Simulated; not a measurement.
# Sr₂Hg₃: single-point calculation

Sr₂Hg₃ (slab, 5 atoms in the cell), computed with DFT LDA, scalar-relativistic, plane waves, PAW, no spin polarisation.

The structure derives from an entry of the Crystallography Open Database. It belongs to a series of runs on one base structure; here: clean surface. Figures and captions count atoms from 1; the log counts them from 0 in places.

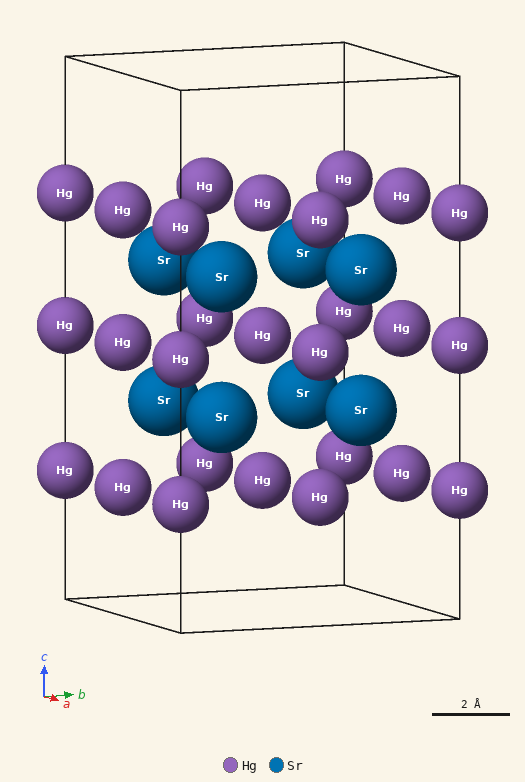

*The structure (spheres-only view of the 2 × 2 repeat of the cell, with the vacuum cut short, seen slightly off an axis). An atom can appear more than once, as a periodic image.*

Summary:

```tsv
quantity	value
outcome	converged
electrons treated	80
free energy	−47456.9722 eV
work function, top face	4.17 eV
work function, bottom face	4.05 eV
Fermi energy	1.441 eV
gap on the k-point mesh	none (metallic)
work function (upper face)	4.17 eV
largest force (length of the vector)	0.375 eV/Å
hardware	1 thread of Arm Neoverse N1, 98 GiB of memory available, shared host
wall time	4.3 min
peak memory	0.79 GiB
```

Remarks:

The program warns: the exchange-correlation potential is rough where the density is thin. Spin–orbit coupling is left out, which matters for Hg.

The input:
```yaml
crystal:
  lattice:
    - [3.955, 0.0, 0.0]
    - [0.0, 3.955, 0.0]
    - [0.0, 0.0, 25.9100001614]
  atoms:
    - { symbol: Hg, position: [0.0, 0.0, 0.347356231] }
    - { symbol: Sr, position: [0.5, 0.5, 0.4236781205] }
    - { symbol: Hg, position: [0.0, 0.0, 0.4949742276] }
    - { symbol: Sr, position: [0.5, 0.5, 0.5669769741] }
    - { symbol: Hg, position: [0.0, 0.0, 0.6299312028] }
basis:
  ecutwfc: 420.0
  fft_grid_basis: typed
kpoints:
  mp_grid: { grid: [15, 15, 1] }
hamiltonian:
  xc: lda
  pseudopotentials: { kind: paw }
scf:
  occupations: { method: gaussian, width: 0.1 }
output:
  forces: true
  eigenvalues: true
  band_densities:
    - { e_range: [-2.0, -1.0] }
    - { e_range: [-1.0, -0.5] }
    - { e_range: [-0.5, -0.25] }
    - { e_range: [-0.25, 0.0] }
    - { e_range: [0.0, 0.25] }
    - { e_range: [0.25, 0.5] }
    - { e_range: [0.5, 1.0] }
    - { e_range: [1.0, 1.5] }
  band_residual_tolerance: 1.0e-05
  write_potential: true
  elf: true
  write_density: true
  volumetric_format: npy
efield:
  axis: 3
  dipole_correction: true
  ramp_width: 0.04
checkpoint:
  read: start.run
  write: ck
  compress: false
  write_wavefunctions: false
  write_every: 100000
```

Command:
```bash
dft run input.yaml --threads 1 --pin off --max-ram 2211MiB --backend cpu --events-out ev --progress --plain --runs-dir out
```

What the program printed:
```
Engine: dft, aarch64-unknown-linux-gnu
Pseudopotentials: kind: paw
Pseudopotential: Hg, paw, valence charge 20, recommended cutoff 420 eV (normal), Hg.paw
Pseudopotential: Sr, paw, valence charge 10, recommended cutoff 420 eV (normal), Sr.paw
Functional definition: SPW92
  exchange = slater_x
  correlation = pw_c
Crystal: 5 atoms, lattice volume = 405.285 Å³
Basis set: ecut = 420 eV, 7975 PW (Γ)
Bands: 48, of which v1, the nominal top of the filled ones, is band 40 counted from 1 (39 counted from 0)
Symmetry: 8 space group operations
Space group: P4mm (ITA 99), of the structure as read, at distance tolerance 7.4e-5 Å
k-points: 36 of 225
Non-local potential: Hg, projectors of the file, l = 0: 3, l = 1: 2, l = 2: 2, l = 3: 1
Non-local potential: Sr, projectors of the file, l = 0: 3, l = 1: 2, l = 2: 2
PAW form: soft (Blöchl's): semilocal exchange-correlation on the pseudo side does not see the compensation charge
PAW frozen core: Hg, regenerated for the run's functional, and the local potential with it (the file was generated under x = pbe(κ = 0.804, μ = 0.2195149727645171), c = pbe(β = 0.06672455060314922))
PAW frozen core: Sr, regenerated for the run's functional, and the local potential with it (the file was generated under x = pbe(κ = 0.804, μ = 0.2195149727645171), c = pbe(β = 0.06672455060314922))
PAW one-centre angular grid: Hg, 590 points (default); XC on 64 Gauss nodes
PAW one-centre angular grid: Sr, 110 points (default); XC on 64 Gauss nodes
Initial density: read from a saved state, or passed on in memory by an earlier SCF of this step, an earlier step, the calling program or the single point that the run made first
Initial wavefunctions: pseudopotential atomic-orbital guess
Functional: x = slater, c = lda
iter 1 solved again at ethr=5.05e-6 eV; its pass at ethr=3.10e-3 eV (dr2=4.04e-3 eV) is discarded
SCF iter   1: F=—  HF=-47456.972070 eV  |F-HF|=—  |Δ(HF+E_count)|=         —  Δρ=2.19e-4  dr2=4.24e-4  ethr=5.05e-6  p=-0.010 e·Å  D=-4.62e-3 V/Å  ΔV_dip=0.12 eV  dr2_dipole=6.51e-6  V_vac-E_F(+/−)=4.16/4.04 eV  ⟨swp⟩=3.2  Hψ=14222  notcnv=0
efield: sawtooth ramp at fractional position 0.9800 (handed on by an earlier solve), width 0.0400; the density the first Hamiltonian is built on has a dipole p = -0.010 e·Å; the dipole correction subtracts the counter field D = -4.62e-3 V/Å, which shifts the + side's vacuum level by +0.12 eV against the − side's; the planar-averaged density in the ramp window peaks in size at 1.1e-6 e/Å³
preconditioner: auto → LDOS  [metal: Δε(μ)=0.090 eV  Ē_g=10.748 eV  σ=0.100 eV  W_gap=0.47  n_scr=60 (ndim 8)  ℏωp=13.3 eV  f_vac=0.592  D(μ)=4.01/eV (n_scr^D=10)  β→1.0]
SCF iter   2: F=—  HF=-47456.972012 eV  |F-HF|=—  |Δ(HF+E_count)|=   5.79e-5  Δρ=1.25e-4  dr2=1.08e-4  ethr=5.29e-7  p=-0.010 e·Å  D=-4.58e-3 V/Å  ΔV_dip=0.12 eV  dr2_dipole=1.17e-8  V_vac-E_F(+/−)=4.17/4.05 eV  ⟨swp⟩=2.0  Hψ=2649  notcnv=0
SCF iter   3: F=—  HF=-47456.972005 eV  |F-HF|=—  |Δ(HF+E_count)|=   6.91e-6  Δρ=6.99e-5  dr2=3.07e-5  ethr=1.35e-7  p=-0.010 e·Å  D=-4.58e-3 V/Å  ΔV_dip=0.12 eV  dr2_dipole=8.44e-9  V_vac-E_F(+/−)=4.17/4.05 eV  ⟨swp⟩=2.0  Hψ=3060  notcnv=0
SCF iter   4: F=—  HF=-47456.972243 eV  |F-HF|=—  |Δ(HF+E_count)|=   2.38e-4  Δρ=2.12e-5  dr2=4.28e-6  ethr=3.84e-8  p=-0.010 e·Å  D=-4.57e-3 V/Å  ΔV_dip=0.12 eV  dr2_dipole=9.11e-8  V_vac-E_F(+/−)=4.17/4.05 eV  ⟨swp⟩=2.0  Hψ=3017  notcnv=0
SCF iter   5: F=—  HF=-47456.972243 eV  |F-HF|=—  |Δ(HF+E_count)|=   6.50e-7  Δρ=7.55e-6  dr2=3.30e-7  ethr=5.35e-9  p=-0.010 e·Å  D=-4.56e-3 V/Å  ΔV_dip=0.12 eV  dr2_dipole=3.76e-9  V_vac-E_F(+/−)=4.17/4.05 eV  ⟨swp⟩=2.0  Hψ=2575  notcnv=0
SCF iter   6: F=-47456.972243 eV  HF=-47456.972243 eV  |F-HF|=2.51e-9  |Δ(HF+E_count)|=   6.82e-9  Δρ=2.24e-6  dr2=3.95e-8  ethr=1.25e-10  p=-0.010 e·Å  D=-4.56e-3 V/Å  ΔV_dip=0.12 eV  dr2_dipole=9.21e-11  V_vac-E_F(+/−)=4.17/4.05 eV  ⟨swp⟩=22.5  Hψ=16842  notcnv=0
SCF 1 converged in 6 iterations: F = -47456.972243 eV  dr2 = 3.95e-8
  greatest PAW one-centre occupation: 1.000 electrons in one spin orbital (limit 2), on the Hg atom at site 2 (counted from 0), in its partial waves of l = 0
```

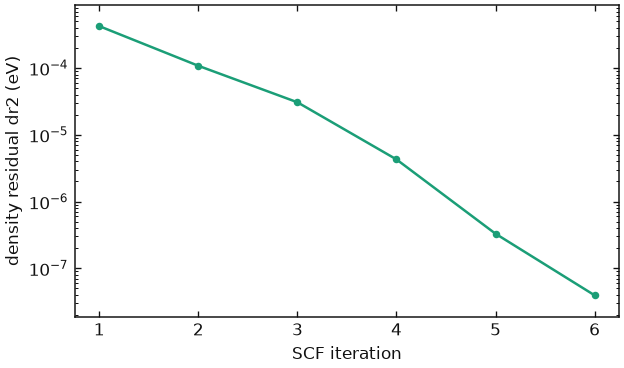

*Convergence of the self-consistent field: density residual dr2 against the SCF iteration.*

The residual falls at every step.

```
NSCF: frozen V_eff on 25 k-points
efield: sawtooth ramp at fractional position 0.9800 (kept from the solve that this one continues, or follows in the run), width 0.0400; the density the first Hamiltonian is built on has a dipole p = -0.010 e·Å; the dipole correction subtracts the counter field D = -4.56e-3 V/Å, which shifts the + side's vacuum level by +0.12 eV against the − side's; the planar-averaged density in the ramp window peaks in size at 1.1e-6 e/Å³
WARN: The output density's exchange-correlation potential varies sharply where the density is thin. Do not read a vacuum level from v_tot or v_xc, or from such a field of the output density. On a cell that repeats whose density bears no net charge and no dipole along the vacuum's axis use v_es (v_loc + v_h of the components); under efield.dipole_correction with no amplitude use v_es + v_field, which holds any external_charges[].barrier, or the levels of the report's work_function block, which leave it out; under a non-zero efield.amplitude the vacuum is tilted and has no level; on a cell that repeats and bears such a dipole with no correction it is tilted too, and efield.dipole_correction with no amplitude gives each side of its ramp a level where efield: is served; in a cell that repeats whose density bears a net charge (total_charge, or a fill off its count) it is curved and has none; of a slab under crystal.periodic whose density bears no net charge use v_es, which has a level on each side, short of where the two are joined; of another it falls or rises all the way out and has none; of a slab beside external_charges read slab_vacuum_level instead, which it has where they leave it neutral. The grid or the basis barely resolves most such structure, and the values can differ between equally converged runs; as a rule a tighter scf.convergence.dr2_threshold does not remove it. Where the density itself ripples (under the LDA too) a higher basis.ecutwfc lessens it. The files hold the spikes' plane waves up to the density's cutoff. Files: v_tot_of_output_density and the like, and their columns of v_z.tsv (output.write_potential); v_xc_of_output_density and the like, and their columns of v_comp_z.tsv (output.write_potential_components). Measured: with its Gaussian average of σ = 0.25 Å subtracted twice, the exchange-correlation potential is over 0.1 eV at 52 of the grid points where the equally averaged density (valence and model cores) is under 1e-3 e/Å³, and 0.181 eV at the most among them, at an averaged density of 4.2e-6 e/Å³. The input density's (outcome.potential() and, of a run that writes arrays, v_tot and v_xc) is over 0.1 eV, so measured, at 44 points of its own thin density, 0.182 eV at the most. See output.write_potential in the manual, Limitations
SCF converged after 6 iterations
Free energy (F): -47456.972243 eV
Harris-Foulkes:  -47456.972243 eV  (|F-HF|=2.51e-9)
Internal energy: -47456.952150 eV  (E = F + TS)
E sigma→0 (E₀):  -47456.962196 eV
Entropy (-TS):   -0.020093 eV (-4.019 meV/atom)
Fermi energy:    1.441131 eV
Dipole field:    D = -0.004571 V/Å  (p = -0.010238 e·Å, saw-weighted, corrected)
Work function:   Φ+ = 4.1688 eV   Φ− = 4.0503 eV
Levels:          The Fermi level and band energies are counted from a zero that moves with the ramp; work functions are not
--- Per-component energies (eV) ---
  E_band       = -2330.727726
  E_kinetic    = 2305.158262
  E_local      = -73922.949588  (includes V_loc(G=0)·N_el)
  E_nonlocal   = 651.321878
  E_hartree    = 35588.976971
  E_xc         = -999.083125
  E_vxc        = -1108.317707  (∫ρ·V_xc dr)
  E_paw        = -34160.705380  (= ΣΔE_a)
  E_vpaw       = -1433.827601  (= ΣTr[D̂ρ^β])
  E_aug_tail   = 0.002525  (compensation charges beyond the density's cutoff)
  E_efield     = 0.000023  (sawtooth field / dipole correction)
  E_vefield    = -0.076724  (∫n·V_field dr)
  E_ewald      = 23078.009734
  E_core_change = 2.316549  (= ΣΔE_core)
  E_smearing   = -0.020093  (= −TS)
  E_closure    = -0.000000  (closes the sum)
  Σ components = -47456.972243   (vs F -47456.972243, Δ=0.00e0)
--- Forces (eV/Å), atoms counted from 1 ---
  atom   1  Hg    -0.00000000     0.00000000     0.35560912
  atom   2  Sr    -0.00000000     0.00000000    -0.37527686
  atom   3  Hg    -0.00000000     0.00000000    -0.04759587
  atom   4  Sr     0.00000000     0.00000000     0.06860024
  atom   5  Hg    -0.00000000     0.00000000    -0.00114518
  max |Σ_I F_I| component: 1.91e-4 eV/Å
--- Band table (eV; the first three rows and the last of 36) ---
  k-point 0: bands = ["-114.1442", "-114.1138", "-113.9729", "-62.4138", "-62.4062", "-62.4062", "-62.4039", "-62.4039", "-62.3767", "-62.2570", "-62.2570", "-62.2551", "-34.4509", "-34.2534", "-16.6181", "-16.4054", "-16.4054", "-16.3312", "-16.2388", "-16.2388", "-6.0902", "-6.0806", "-6.0005", "-5.8514", "-5.7954", "-5.7954", "-5.7924", "-5.7510", "-5.7093", "-5.6856", "-5.6645", "-5.6645", "-5.5710", "-5.5710", "-5.5261", "-5.4730", "-4.4290", "-3.2366", "0.0116", "1.8444", "2.8044", "2.9328", "3.6882", "3.6882", "3.9622", "4.5822", "4.9523", "4.9523"]
  k-point 1: bands = ["-114.1442", "-114.1138", "-113.9729", "-62.4138", "-62.4062", "-62.4062", "-62.4040", "-62.4039", "-62.3767", "-62.2570", "-62.2570", "-62.2551", "-34.4503", "-34.2527", "-16.6161", "-16.4171", "-16.4044", "-16.3298", "-16.2511", "-16.2377", "-6.0869", "-6.0679", "-5.9915", "-5.8430", "-5.8123", "-5.8022", "-5.7854", "-5.7503", "-5.7165", "-5.6848", "-5.6684", "-5.6636", "-5.5808", "-5.5707", "-5.5307", "-5.4068", "-4.3821", "-3.2219", "0.0678", "1.8763", "2.7679", "2.9290", "3.5412", "3.7329", "3.9901", "4.5057", "4.8772", "4.9489"]
  k-point 2: bands = ["-114.1442", "-114.1138", "-113.9729", "-62.4138", "-62.4063", "-62.4062", "-62.4041", "-62.4039", "-62.3767", "-62.2571", "-62.2570", "-62.2551", "-34.4486", "-34.2509", "-16.6102", "-16.4502", "-16.4015", "-16.3260", "-16.2856", "-16.2348", "-6.0797", "-6.0310", "-5.9702", "-5.8529", "-5.8240", "-5.8184", "-5.7644", "-5.7517", "-5.7351", "-5.6986", "-5.6626", "-5.6521", "-5.5975", "-5.5699", "-5.5437", "-5.2324", "-4.2460", "-3.1773", "0.2326", "1.9661", "2.5088", "2.8926", "3.3243", "3.8554", "3.8919", "4.2611", "4.7758", "4.9087"]
  k-point 35: bands = ["-114.1442", "-114.1138", "-113.9729", "-62.4137", "-62.4069", "-62.4069", "-62.4047", "-62.4047", "-62.3766", "-62.2577", "-62.2577", "-62.2550", "-34.4231", "-34.2245", "-16.6228", "-16.6223", "-16.5460", "-16.4670", "-16.4665", "-16.2732", "-6.0188", "-5.9946", "-5.9039", "-5.8954", "-5.8885", "-5.7709", "-5.7700", "-5.7636", "-5.6877", "-5.6877", "-5.5901", "-5.5238", "-5.4705", "-5.4029", "-5.3630", "-3.1351", "-2.2582", "-1.1729", "0.6213", "0.6987", "1.5079", "1.6188", "1.7467", "1.7964", "2.1208", "3.4931", "4.5329", "5.3243"]
--- Band densities, each state counted as filled ---
  window                                       electrons  max residual (eV)  cut levels
  e_range: [-2, -1]                             0.862222             3.3e-9           0
  e_range: [-1, -0.5]                           1.208889             3.3e-9           0
  e_range: [-0.5, -0.25]                        0.675556             2.1e-9           0
  e_range: [-0.25, 0]                           1.208889             4.4e-9           0
  e_range: [0, 0.25]                            1.244444             2.4e-6           0
  e_range: [0.25, 0.5]                          0.968889             3.4e-6           0
  e_range: [0.5, 1]                             1.742222             3.5e-6           0
  e_range: [1, 1.5]                             2.080000             3.2e-6           0
```

File band_densities.tsv:
```
# window	n_electrons	max_residual_ev	n_cut_levels
# fermi_ev = 1.441131
# range_zeros_ev = 1.441131
# range_zeros_ev: from where a range's energies are measured, in spin up and in spin down where the run solves two channels
e_range_-2_-1	0.862222	3.332e-9	0
e_range_-1_-0.5	1.208889	3.292e-9	0
e_range_-0.5_-0.25	0.675556	2.119e-9	0
e_range_-0.25_0	1.208889	4.435e-9	0
e_range_0_0.25	1.244444	2.400e-6	0
e_range_0.25_0.5	0.968889	3.397e-6	0
e_range_0.5_1	1.742222	3.477e-6	0
e_range_1_1.5	2.080000	3.249e-6	0
```

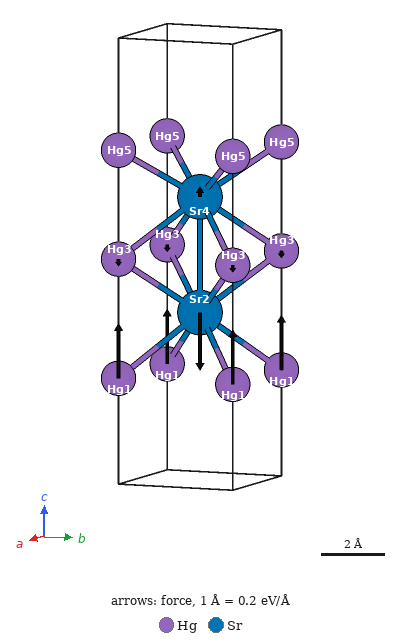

*Forces on the atoms as black arrows (ball-and-stick view of the cell of the calculation, with the vacuum cut short, seen slightly off an axis; atoms are numbered from 1 in the order of the input); the smallest are left out.*

The largest act on Sr2 (0.38 eV/Å); Hg1 (0.36 eV/Å). The geometry is not a stationary point of this energy.

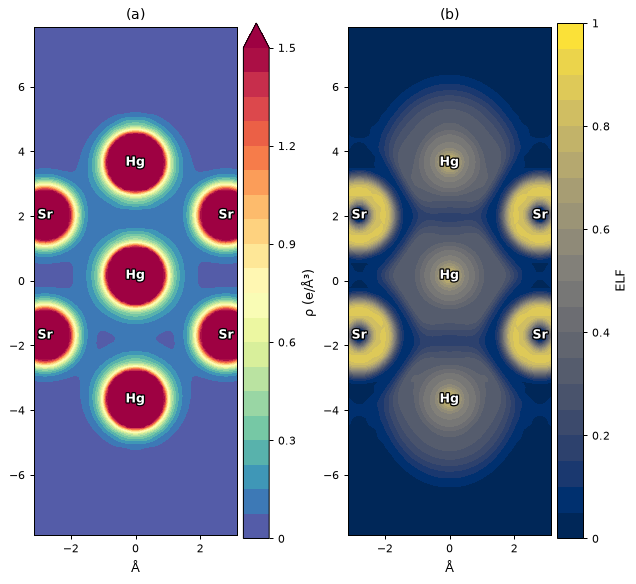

*(a) valence pseudo-density; (b) electron localisation function on the (11̄0) plane of the calculation cell, a cut from vacuum to vacuum.*

The section cuts through Hg and Sr sites. Sr–Hg (3.24 Å): ρ is about 0.13 e/Å³ halfway; the ELF is about 0.15 at the midpoint (no localised pair between them). Sr–Sr (3.71 Å): ρ is about 0.05 e/Å³ halfway; the ELF is about 0.05 at the midpoint (no shared electron pair). Sr–Hg (3.35 Å): the density is about 0.12 e/Å³ at the midpoint; the ELF is about 0.20 at the midpoint; no localised pair between them. Sr–Hg (3.43 Å): ρ at the midpoint is about 0.1 e/Å³; the ELF is about 0.15 at the midpoint; no shared electron pair. The density dies away to nearly zero in the vacuum. The strong features right at Hg and Sr lie inside the PAW spheres (semicore, d or f shells) and say nothing about bonding. The fields are those of the smooth PAW valence density.

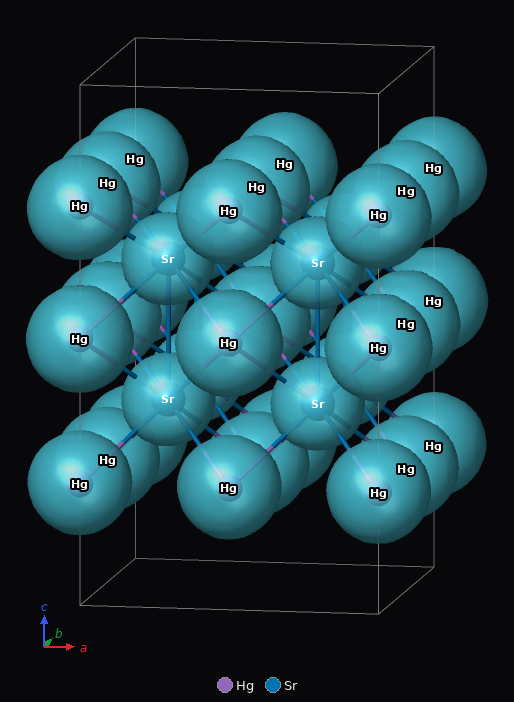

*Isosurface of the valence electron density at 0.2 e/Å³ (cyan), seen slightly off an axis. Sticks mark near contacts.*

At this value the density breaks into separate islands; it holds about 90 % of the electrons treated as valence (semicore included). It is pinched off along the Sr–Hg (3.24 Å), Sr–Sr (3.71 Å), Sr–Hg (3.35 Å) and Sr–Hg (3.43 Å) contacts. On the grid the lowest density along these lines, outside the cores, is 0.12 e/Å³ (Sr–Hg, 3.24 Å), 0.05 e/Å³ (Sr–Sr, 3.71 Å), 0.11 e/Å³ (Sr–Hg, 3.35 Å) and 0.09 e/Å³ (Sr–Hg, 3.43 Å).
